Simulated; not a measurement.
Single-point calculation, with input and output: C$_{2}$H$_{6}$AlCl

System: C$_{2}$H$_{6}$AlCl.
Method: RKS PBE-QIDH (frozen core)/def2-TZVPP.

The geometry comes from this level: PBE0-D4/def2-TZVP.

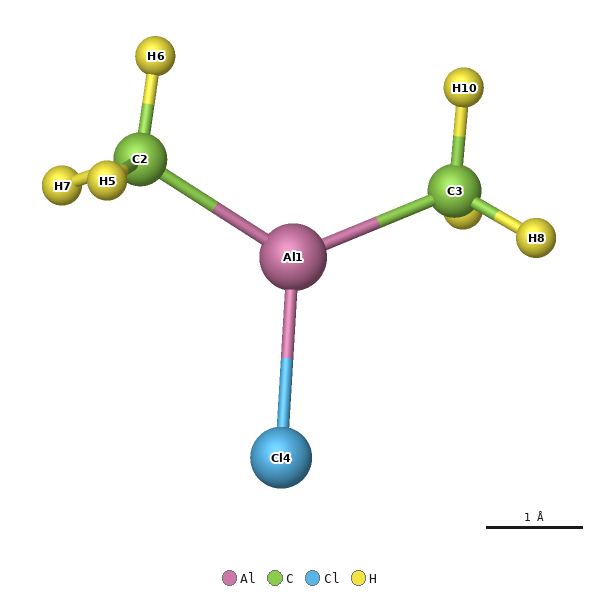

Fig. 1: The input geometry (ball-and-stick view, seen at a tilt; atoms are numbered from 1 in the order of the input). Sticks mark near contacts. Bond lengths as drawn: Al–C 1.94 Å, Al–Cl 2.11 Å and C–H 1.09 to 1.10 Å.

**Key numbers**

```tsv
quantity	value
outcome	converged
total energy	−21280.6173 eV
mean-field energy	−21274.2426 eV
SCF solution under orbital rotations	stable
hardware	5 CPU threads, shared host
wall time	6 s (CPU time 13 s)
peak memory	1.6 GiB
```

**The input**
```yaml
crystal:
  periodic: [false, false, false]
  atoms:
    - {symbol: Al, position_ang: [-1.646618, 1.514388, 0.607668]}
    - {symbol: C, position_ang: [-0.469453, 2.737263, 1.551284]}
    - {symbol: C, position_ang: [-2.152187, 1.593634, -1.265817]}
    - {symbol: Cl, position_ang: [-2.491091, -0.049533, 1.752584]}
    - {symbol: H, position_ang: [0.324114, 2.191807, 2.070573]}
    - {symbol: H, position_ang: [-0.003718, 3.469591, 0.887578]}
    - {symbol: H, position_ang: [-1.023827, 3.284368, 2.320585]}
    - {symbol: H, position_ang: [-2.166530, 0.598152, -1.717271]}
    - {symbol: H, position_ang: [-3.165509, 1.997561, -1.365891]}
    - {symbol: H, position_ang: [-1.485572, 2.231341, -1.851649]}
basis:
  gaussian: {orbitals: def2-TZVPP}
hamiltonian: {xc: {name: PBE-QIDH}}
```

Run as:
```bash
dft run in.yaml --threads 5 --pin off --events-out ev --progress --plain --max-ram 66560MiB --backend cpu
```

**Output**
```
Functional definition: PBE-QIDH
  name "PBE-QIDH"
  cite "Brémond, Sancho-García, Pérez-Jiménez & Adamo, J. Chem. Phys. 141, 031101 (2014) doi:10.1063/1.4890314"
  cite "Perdew, Burke & Ernzerhof, Phys. Rev. Lett. 77, 3865 (1996) doi:10.1103/PhysRevLett.77.3865"
  parameter a = 3^(-1/3)
  parameter c = 1/3
  exchange = (1 - a)*pbe_x + a*exact_x
  correlation = (1 - c)*pbe_c + c*(mp2_os + mp2_ss)
1322 factors; integrals over basis functions are off by at most 1.2e-3 eV
mean field evaluation 1: about -21269.5074 eV, gradient 4.6e1 eV
mean field evaluation 2: about -21269.5915 eV, gradient 4.6e1 eV
mean field evaluation 4: about -21274.2229 eV, gradient 1.9e0 eV
mean field evaluation 8: about -21274.2426 eV, gradient 1.5e-1 eV
mean field evaluation 16: about -21274.2426 eV, gradient 1.4e-5 eV
mean field -21274.24263191 eV, -781.8139965231 hartree, gradient 4.0e-6 eV, S^2 0.000000; 0 other end points of the search recorded, 0 dependent functions left out
12 core orbitals not correlated: weight in the atoms' cores, before any rotation towards them, 1.000 or more for the frozen orbitals, at most 0.000 for the correlated occupied ones
reference -21274.24264537 eV, -781.8139970177 hartree; 12, 12 occupied and 206, 206 virtual orbitals, 1322 factors
second order -19.12407608 eV of doubles, -0.00000000 eV of singles
Total energy: -21280.61733740 eV, -782.0482626288 hartree
```
